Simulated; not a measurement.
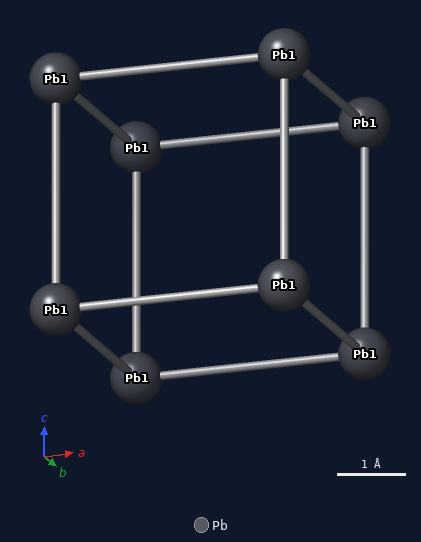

Figure 1. The input geometry (ball-and-stick view of the cell of the calculation, seen at an oblique angle; atoms are numbered from 1 in the order of the input). Near neighbours in the crystal (not all of them lie inside the picture): Pb has 6 Pb at 3.58 Å.

## Pb: geometry relaxation (part 1 of 2)

- system: Pb (1 atom in the cell)
- method: DFT PBE, scalar-relativistic, plane waves, PAW, no spin polarisation

The structure derives from an entry of the Crystallography Open Database. It belongs to a series of runs on one base structure; here: 2 of 2 Li taken out, relaxed. Figures and captions count atoms from 1; the log counts them from 0 in places.

Input file
```yaml
crystal:
  lattice:
    - [2.5276865549, 1.4593605129, 2.0644792913]
    - [-2.5276865549, 1.4593605129, 2.0644792913]
    - [0.0, -2.9187210258, 2.0644792913]
  atoms:
    - { symbol: Pb, position: [0.0, 0.0, 0.0] }
basis:
  ecutwfc: 420
kpoints:
  mp_grid: { grid: [6, 6, 6] }
hamiltonian:
  xc: pbe
scf:
  occupations: { method: gaussian, width: 0.1 }
output:
  forces: true
  stress: true
  eigenvalues: true
relax:
  adjacent_minimum: "off"
  f_tol: 0.0325
  max_steps: 70
  cell: { stress_tol: 0.24 }
```

Command:
```bash
dft run input.yaml --threads 2 --pin off --max-ram 5120MiB --backend cpu --events-out ev --progress --plain --runs-dir out
```

What the program printed
```
Engine: dft, aarch64-unknown-linux-gnu
Pseudopotentials: kind: paw
Pseudopotential: Pb, paw, valence charge 14, recommended cutoff 420 eV (normal), Pb.paw
Functional definition: PBE
  parameter kappa = 0.804
  parameter beta = 0.06672455060314922
  exchange = pbe_x(kappa = kappa, mu = beta*pi^2/3)
  correlation = pbe_c(beta = beta)
Crystal: 1 atoms, lattice volume = 45.693 Å³
Basis set: ecut = 420 eV, 895 PW (Γ), exchange–correlation on 48×48×48 points (8 copies of the dense FFT grid, shifted against one another)
Bands: 11, of which v1, the nominal top of the filled ones, is band 7 counted from 1 (6 counted from 0)
Symmetry: 12 space group operations
Space group: R-3m (ITA 166), of the structure as read, at distance tolerance 3.6e-5 Å
k-points: 32 of 216
Non-local potential: Pb, projectors of the file, l = 0: 2, l = 1: 2, l = 2: 2, l = 3: 2
PAW form: soft (Blöchl's): semilocal exchange-correlation on the pseudo side does not see the compensation charge
PAW one-centre angular grid: Pb, 590 points (default); XC on 64 Gauss nodes
Initial density: superposition of atomic densities (neutral atoms: chi_scale 0, normalization atom), corrected by the library's trained network
Initial wavefunctions: pseudopotential atomic-orbital guess
Functional: x = pbe(κ = 0.804, μ = 0.2195149727645171), c = pbe(β = 0.06672455060314922)
SCF iter   1: F=—  HF=-11905.969038 eV  |F-HF|=—  |Δ(HF+E_count)|=         —  Δρ=7.98e-4  dr2=2.57e-4  ethr=1.77e-3  ⟨swp⟩=5.7  Hψ=2207  notcnv=0
preconditioner: auto → LDOS  [metal: Δε(μ)=0.104 eV  Ē_g=18.565 eV  σ=0.100 eV  W_gap=0.47  n_scr=6 (ndim 8)  ℏωp=20.6 eV  f_vac=0.019  D(μ)=1.70/eV (n_scr^D=18)  β→1.0]
SCF iter   2: F=—  HF=-11905.969439 eV  |F-HF|=—  |Δ(HF+E_count)|=   4.01e-4  Δρ=4.15e-4  dr2=5.25e-5  ethr=1.83e-6  ⟨swp⟩=2.0  Hψ=910  notcnv=0
preconditioner: auto → none  [metal: Δε(μ)=0.105 eV  Ē_g=18.553 eV  σ=0.100 eV  W_gap=0.47  n_scr=6 (ndim 8)  ℏωp=20.6 eV  f_vac=0.006  D(μ)=1.69/eV (n_scr^D=18)  β→0.5]
SCF iter   3: F=—  HF=-11905.969494 eV  |F-HF|=—  |Δ(HF+E_count)|=   5.55e-5  Δρ=1.26e-4  dr2=8.07e-6  ethr=3.75e-7  ⟨swp⟩=2.0  Hψ=567  notcnv=0
SCF iter   4: F=—  HF=-11905.969502 eV  |F-HF|=—  |Δ(HF+E_count)|=   7.75e-6  Δρ=3.83e-5  dr2=4.62e-7  ethr=5.77e-8  ⟨swp⟩=2.9  Hψ=570  notcnv=0
iter 5 did not close the SCF: its close was put off for the readings that it lacked (scf_convergence_deferred on its scf_iter line)
SCF iter   5: F=-11905.969503 eV  HF=-11905.969503 eV  |F-HF|=9.48e-9  |Δ(HF+E_count)|=   4.00e-7  Δρ=7.36e-6  dr2=1.88e-8  ethr=3.30e-9  ⟨swp⟩=2.0  Hψ=567  notcnv=0
SCF iter   6: F=-11905.969503 eV  HF=-11905.969503 eV  |F-HF|=4.24e-10  |Δ(HF+E_count)|=  3.91e-10  Δρ=1.19e-6  dr2=5.35e-10  ethr=1.34e-10  ⟨swp⟩=3.1  Hψ=1368  notcnv=0
SCF 1 converged in 6 iterations: F = -11905.969503 eV  dr2 = 5.35e-10
  greatest PAW one-centre occupation: 0.979 electrons in one spin orbital (limit 2), on the Pb atom at site 0 (counted from 0), in its partial waves of l = 2
relax step   1: F+E_penalty+E_count = -11905.96950255 eV  Δ(F+E_penalty+E_count) = +0.000e0 eV  max|allowed force component| = 0.000e0 eV/Å  Δτ_max = 0.0000 Å  P = -4.897 GPa  Ω = 45.693 Å³  (6 SCF iters, dr2 threshold 1.00e-7 eV, accepted)
Crystal: 1 atoms, lattice volume = 39.300 Å³
Basis set: ecut = 420 eV, 751 PW (Γ), exchange–correlation on 48×48×48 points (8 copies of the dense FFT grid, shifted against one another)
Initial density: handed on by an earlier stage of this run
Initial wavefunctions: those handed on with the density
iter 1 solved again at ethr=4.40e-6 eV; its pass at ethr=3.10e-3 eV (dr2=6.16e-4 eV) is discarded
SCF iter   1: F=—  HF=-11906.137185 eV  |F-HF|=—  |Δ(HF+E_count)|=         —  Δρ=1.45e-3  dr2=7.51e-4  ethr=4.40e-6  ⟨swp⟩=2.3  Hψ=3466  notcnv=0
preconditioner: auto → none  [insulator: Δε(μ)=0.270 eV  Ē_g=19.040 eV  σ=0.100 eV  W_gap=0.56  n_scr=6 (ndim 8)  ℏωp=22.2 eV  f_vac=0.000  D(μ)=2.20/eV (n_scr^D=18)  ε∞_Penn≈2.4]
SCF iter   2: F=—  HF=-11906.137300 eV  |F-HF|=—  |Δ(HF+E_count)|=   1.15e-4  Δρ=8.39e-4  dr2=2.02e-4  ethr=4.40e-6  ⟨swp⟩=2.1  Hψ=532  notcnv=0
SCF iter   3: F=—  HF=-11906.137410 eV  |F-HF|=—  |Δ(HF+E_count)|=   1.09e-4  Δρ=1.67e-4  dr2=1.26e-5  ethr=1.45e-6  ⟨swp⟩=1.4  Hψ=375  notcnv=0
SCF iter   4: F=—  HF=-11906.137404 eV  |F-HF|=—  |Δ(HF+E_count)|=   5.37e-6  Δρ=1.07e-5  dr2=2.17e-8  ethr=7.14e-10  ⟨swp⟩=5.2  Hψ=2179  notcnv=0
SCF iter   5: F=-11906.137404 eV  HF=-11906.137404 eV  |F-HF|=3.78e-10  |Δ(HF+E_count)|=   4.36e-8  Δρ=8.30e-7  dr2=3.04e-10  ethr=1.55e-10  ⟨swp⟩=2.0  Hψ=1118  notcnv=0
SCF 2 converged in 5 iterations: F = -11906.137404 eV  dr2 = 3.04e-10
[... from here on the iterations of each SCF are left out, up to the last one ...]
relax step   2: F+E_penalty+E_count = -11906.13740425 eV  Δ(F+E_penalty+E_count) = -1.679e-1 eV  max|allowed force component| = 0.000e0 eV/Å  Δτ_max = 0.0000 Å  P = -3.187 GPa  Ω = 39.300 Å³  energy of the carried Pulay correction = +6.836e-4 eV  (5 SCF iters, dr2 threshold 1.00e-7 eV, accepted)
Crystal: 1 atoms, lattice volume = 33.603 Å³
Basis set: ecut = 420 eV, 691 PW (Γ), exchange–correlation on 48×48×48 points (8 copies of the dense FFT grid, shifted against one another)
preconditioner: auto → none  [metal: Δε(μ)=0.111 eV  Ē_g=19.739 eV  σ=0.100 eV  W_gap=0.47  n_scr=6 (ndim 8)  ℏωp=24.0 eV  f_vac=0.000  D(μ)=1.61/eV (n_scr^D=18)]
SCF 3 converged in 5 iterations: F = -11906.192573 eV  dr2 = 2.94e-10
relax step   3: F+E_penalty+E_count = -11906.19257298 eV  Δ(F+E_penalty+E_count) = -5.517e-2 eV  max|allowed force component| = 0.000e0 eV/Å  Δτ_max = 0.0000 Å  P = +0.745 GPa  Ω = 33.603 Å³  energy of the carried Pulay correction = +1.471e-3 eV  (5 SCF iters, dr2 threshold 1.00e-7 eV, accepted)
Crystal: 1 atoms, lattice volume = 34.551 Å³
preconditioner: auto → none  [metal: Δε(μ)=0.008 eV  Ē_g=19.636 eV  σ=0.100 eV  W_gap=0.05  n_scr=6 (ndim 8)  ℏωp=23.6 eV  f_vac=0.000  D(μ)=1.82/eV (n_scr^D=18)]
SCF 4 converged in 4 iterations: F = -11906.193966 eV  dr2 = 3.75e-9
relax step   4: F+E_penalty+E_count = -11906.19396631 eV  Δ(F+E_penalty+E_count) = -1.393e-3 eV  max|allowed force component| = 0.000e0 eV/Å  Δτ_max = 0.0000 Å  P = -0.205 GPa  Ω = 34.551 Å³  energy of the carried Pulay correction = +1.325e-3 eV  (4 SCF iters, dr2 threshold 1.00e-7 eV, accepted)
Crystal: 1 atoms, lattice volume = 34.357 Å³
preconditioner: auto → none  [metal: Δε(μ)=0.015 eV  Ē_g=19.653 eV  σ=0.100 eV  W_gap=0.09  n_scr=6 (ndim 8)  ℏωp=23.7 eV  f_vac=0.000  D(μ)=1.76/eV (n_scr^D=18)]
SCF 5 converged in 3 iterations: F = -11906.194260 eV  dr2 = 4.16e-8
relax step   5: F+E_penalty+E_count = -11906.19425995 eV  Δ(F+E_penalty+E_count) = -2.936e-4 eV  max|allowed force component| = 0.000e0 eV/Å  Δτ_max = 0.0000 Å  P = -0.019 GPa  Ω = 34.357 Å³  energy of the carried Pulay correction = +1.354e-3 eV  (3 SCF iters, dr2 threshold 1.00e-7 eV, accepted)
Crystal: 1 atoms, lattice volume = 33.682 Å³
Basis set: ecut = 420 eV, 655 PW (Γ), exchange–correlation on 48×48×48 points (8 copies of the dense FFT grid, shifted against one another)
preconditioner: auto → none  [metal: Δε(μ)=0.012 eV  Ē_g=19.738 eV  σ=0.100 eV  W_gap=0.07  n_scr=6 (ndim 8)  ℏωp=23.9 eV  f_vac=0.000  D(μ)=1.52/eV (n_scr^D=18)]
SCF 6 converged in 5 iterations: F = -11906.195216 eV  dr2 = 1.22e-11
relax step   6: F+E_penalty+E_count = -11906.19521586 eV  Δ(F+E_penalty+E_count) = -9.559e-4 eV  max|allowed force component| = 0.000e0 eV/Å  Δτ_max = 0.0000 Å  P = +0.778 GPa  Ω = 33.682 Å³  energy of the carried Pulay correction = +1.458e-3 eV  (5 SCF iters, accepted)
Crystal: 1 atoms, lattice volume = 33.715 Å³
Basis set: ecut = 420 eV, 667 PW (Γ), exchange–correlation on 48×48×48 points (8 copies of the dense FFT grid, shifted against one another)
preconditioner: auto → none  [metal: Δε(μ)=0.030 eV  Ē_g=19.737 eV  σ=0.100 eV  W_gap=0.17  n_scr=6 (ndim 8)  ℏωp=23.9 eV  f_vac=0.000  D(μ)=1.46/eV (n_scr^D=18)]
SCF 7 converged in 3 iterations: F = -11906.196529 eV  dr2 = 4.66e-8
relax step   7: F+E_penalty+E_count = -11906.19652949 eV  Δ(F+E_penalty+E_count) = -1.314e-3 eV  max|allowed force component| = 0.000e0 eV/Å  Δτ_max = 0.0000 Å  P = +0.781 GPa  Ω = 33.715 Å³  energy of the carried Pulay correction = +1.453e-3 eV  (3 SCF iters, dr2 threshold 1.00e-7 eV, accepted)
Crystal: 1 atoms, lattice volume = 34.953 Å³
Basis set: ecut = 420 eV, 685 PW (Γ), exchange–correlation on 48×48×48 points (8 copies of the dense FFT grid, shifted against one another)
preconditioner: auto → none  [metal: Δε(μ)=0.059 eV  Ē_g=19.594 eV  σ=0.100 eV  W_gap=0.32  n_scr=6 (ndim 8)  ℏωp=23.5 eV  f_vac=0.000  D(μ)=1.06/eV (n_scr^D=6)]
SCF 8 converged in 5 iterations: F = -11906.205512 eV  dr2 = 1.87e-9
relax step   8: F+E_penalty+E_count = -11906.20551235 eV  Δ(F+E_penalty+E_count) = -8.983e-3 eV  max|allowed force component| = 0.000e0 eV/Å  Δτ_max = 0.0000 Å  P = -0.371 GPa  Ω = 34.953 Å³  energy of the carried Pulay correction = +1.265e-3 eV  (5 SCF iters, dr2 threshold 1.00e-7 eV, accepted)
Crystal: 1 atoms, lattice volume = 34.152 Å³
Basis set: ecut = 420 eV, 661 PW (Γ), exchange–correlation on 48×48×48 points (8 copies of the dense FFT grid, shifted against one another)
preconditioner: auto → none  [insulator: Δε(μ)=0.123 eV  Ē_g=19.698 eV  σ=0.100 eV  W_gap=0.61  n_scr=6 (ndim 8)  ℏωp=23.8 eV  f_vac=0.000  D(μ)=0.90/eV (n_scr^D=6)  ε∞_Penn≈2.5]
SCF 9 converged in 5 iterations: F = -11906.230204 eV  dr2 = 3.80e-9
relax step   9: F+E_penalty+E_count = -11906.23020408 eV  Δ(F+E_penalty+E_count) = -2.469e-2 eV  max|allowed force component| = 0.000e0 eV/Å  Δτ_max = 0.0000 Å  P = +0.282 GPa  Ω = 34.152 Å³  energy of the carried Pulay correction = +1.385e-3 eV  (5 SCF iters, dr2 threshold 1.00e-7 eV, accepted)
Crystal: 1 atoms, lattice volume = 33.829 Å³
preconditioner: auto → none  [metal: Δε(μ)=0.105 eV  Ē_g=19.726 eV  σ=0.100 eV  W_gap=0.48  n_scr=6 (ndim 8)  ℏωp=23.9 eV  f_vac=0.000  D(μ)=0.91/eV (n_scr^D=6)]
SCF 10 converged in 4 iterations: F = -11906.254069 eV  dr2 = 5.95e-8
relax step  10: F+E_penalty+E_count = -11906.25406937 eV  Δ(F+E_penalty+E_count) = -2.387e-2 eV  max|allowed force component| = 0.000e0 eV/Å  Δτ_max = 0.0000 Å  P = +0.446 GPa  Ω = 33.829 Å³  energy of the carried Pulay correction = +1.435e-3 eV  (4 SCF iters, dr2 threshold 1.00e-7 eV, accepted)
Crystal: 1 atoms, lattice volume = 33.916 Å³
preconditioner: auto → none  [insulator: Δε(μ)=0.195 eV  Ē_g=19.705 eV  σ=0.100 eV  W_gap=0.79  n_scr=6 (ndim 8)  ℏωp=23.9 eV  f_vac=0.000  D(μ)=0.67/eV (n_scr^D=0)  ε∞_Penn≈2.5]
SCF 11 converged in 4 iterations: F = -11906.271320 eV  dr2 = 7.40e-9
relax step  11: F+E_penalty+E_count = -11906.27131989 eV  Δ(F+E_penalty+E_count) = -1.725e-2 eV  max|allowed force component| = 0.000e0 eV/Å  Δτ_max = 0.0000 Å  P = +0.105 GPa  Ω = 33.916 Å³  energy of the carried Pulay correction = +1.422e-3 eV  (4 SCF iters, dr2 threshold 1.00e-7 eV, accepted)
Crystal: 1 atoms, lattice volume = 33.469 Å³
Basis set: ecut = 420 eV, 645 PW (Γ), exchange–correlation on 48×48×48 points (8 copies of the dense FFT grid, shifted against one another)
preconditioner: auto → none  [insulator: Δε(μ)=0.215 eV  Ē_g=19.742 eV  σ=0.100 eV  W_gap=0.75  n_scr=6 (ndim 8)  ℏωp=24.0 eV  f_vac=0.000  D(μ)=1.00/eV (n_scr^D=6)  ε∞_Penn≈2.5]
SCF 12 converged in 4 iterations: F = -11906.299618 eV  dr2 = 2.17e-8
relax step  12: F+E_penalty+E_count = -11906.29961756 eV  Δ(F+E_penalty+E_count) = -2.830e-2 eV  max|allowed force component| = 0.000e0 eV/Å  Δτ_max = 0.0000 Å  P = +0.125 GPa  Ω = 33.469 Å³  energy of the carried Pulay correction = +1.492e-3 eV  (4 SCF iters, dr2 threshold 1.00e-7 eV, accepted)
Crystal: 1 atoms, lattice volume = 32.734 Å³
Basis set: ecut = 420 eV, 657 PW (Γ), exchange–correlation on 48×48×48 points (8 copies of the dense FFT grid, shifted against one another)
preconditioner: auto → none  [insulator: Δε(μ)=0.209 eV  Ē_g=19.763 eV  σ=0.100 eV  W_gap=0.86  n_scr=6 (ndim 8)  ℏωp=24.3 eV  f_vac=0.000  D(μ)=0.58/eV (n_scr^D=0)  ε∞_Penn≈2.5]
SCF 13 converged in 4 iterations: F = -11906.336013 eV  dr2 = 6.30e-8
relax step  13: F+E_penalty+E_count = -11906.33601281 eV  Δ(F+E_penalty+E_count) = -3.640e-2 eV  max|allowed force component| = 0.000e0 eV/Å  Δτ_max = 0.0000 Å  P = -0.010 GPa  Ω = 32.734 Å³  energy of the carried Pulay correction = +1.611e-3 eV  (4 SCF iters, dr2 threshold 1.00e-7 eV, accepted)
Crystal: 1 atoms, lattice volume = 31.189 Å³
Basis set: ecut = 420 eV, 627 PW (Γ), exchange–correlation on 48×48×48 points (8 copies of the dense FFT grid, shifted against one another)
preconditioner: auto → none  [insulator: Δε(μ)=0.183 eV  Ē_g=19.895 eV  σ=0.100 eV  W_gap=0.68  n_scr=6 (ndim 8)  ℏωp=24.9 eV  f_vac=0.000  D(μ)=0.68/eV (n_scr^D=0)  ε∞_Penn≈2.6]
SCF 14 converged in 4 iterations: F = -11906.335883 eV  dr2 = 3.10e-8
relax step  14: F+E_penalty+E_count = -11906.33588327 eV  Δ(F+E_penalty+E_count) = +1.295e-4 eV  max|allowed force component| = 0.000e0 eV/Å  Δτ_max = 0.0000 Å  P = +1.201 GPa  Ω = 31.189 Å³  energy of the carried Pulay correction = +1.875e-3 eV  (4 SCF iters, dr2 threshold 1.00e-7 eV, rejected (line search))
Crystal: 1 atoms, lattice volume = 32.508 Å³
Basis set: ecut = 420 eV, 633 PW (Γ), exchange–correlation on 48×48×48 points (8 copies of the dense FFT grid, shifted against one another)
preconditioner: auto → none  [insulator: Δε(μ)=0.226 eV  Ē_g=19.775 eV  σ=0.100 eV  W_gap=0.88  n_scr=6 (ndim 8)  ℏωp=24.4 eV  f_vac=0.000  D(μ)=0.48/eV (n_scr^D=0)  ε∞_Penn≈2.5]
SCF 15 converged in 5 iterations: F = -11906.342169 eV  dr2 = 6.65e-11
relax step  15: F+E_penalty+E_count = -11906.34216869 eV  Δ(F+E_penalty+E_count) = -6.156e-3 eV  max|allowed force component| = 0.000e0 eV/Å  Δτ_max = 0.0000 Å  P = -0.151 GPa  Ω = 32.508 Å³  energy of the carried Pulay correction = +1.648e-3 eV  (5 SCF iters, accepted)
Crystal: 1 atoms, lattice volume = 32.261 Å³
preconditioner: auto → none  [insulator: Δε(μ)=0.219 eV  Ē_g=19.793 eV  σ=0.100 eV  W_gap=0.87  n_scr=6 (ndim 8)  ℏωp=24.5 eV  f_vac=0.000  D(μ)=0.49/eV (n_scr^D=0)  ε∞_Penn≈2.5]
SCF 16 converged in 3 iterations: F = -11906.342621 eV  dr2 = 2.66e-8
relax step  16: F+E_penalty+E_count = -11906.34262074 eV  Δ(F+E_penalty+E_count) = -4.521e-4 eV  max|allowed force component| = 0.000e0 eV/Å  Δτ_max = 0.0000 Å  P = +0.041 GPa  Ω = 32.261 Å³  energy of the carried Pulay correction = +1.689e-3 eV  (3 SCF iters, dr2 threshold 1.00e-7 eV, accepted)
Initial wavefunctions: pseudopotential atomic-orbital guess (no wavefunctions were taken with the density)
preconditioner: auto → none  [insulator: Δε(μ)=0.221 eV  Ē_g=19.793 eV  σ=0.100 eV  W_gap=0.87  n_scr=6 (ndim 8)  ℏωp=24.5 eV  f_vac=0.000  D(μ)=0.49/eV (n_scr^D=0)  ε∞_Penn≈2.5]
SCF 17 converged in 5 iterations: F = -11906.353540 eV  dr2 = 6.68e-11
```

Timing: the PBE cell relaxation behind this took 9.1 s (wall time) on 2 threads of Arm Neoverse V2, with a peak memory of 0.29 GiB. The host was shared with other jobs. The program was a development build.
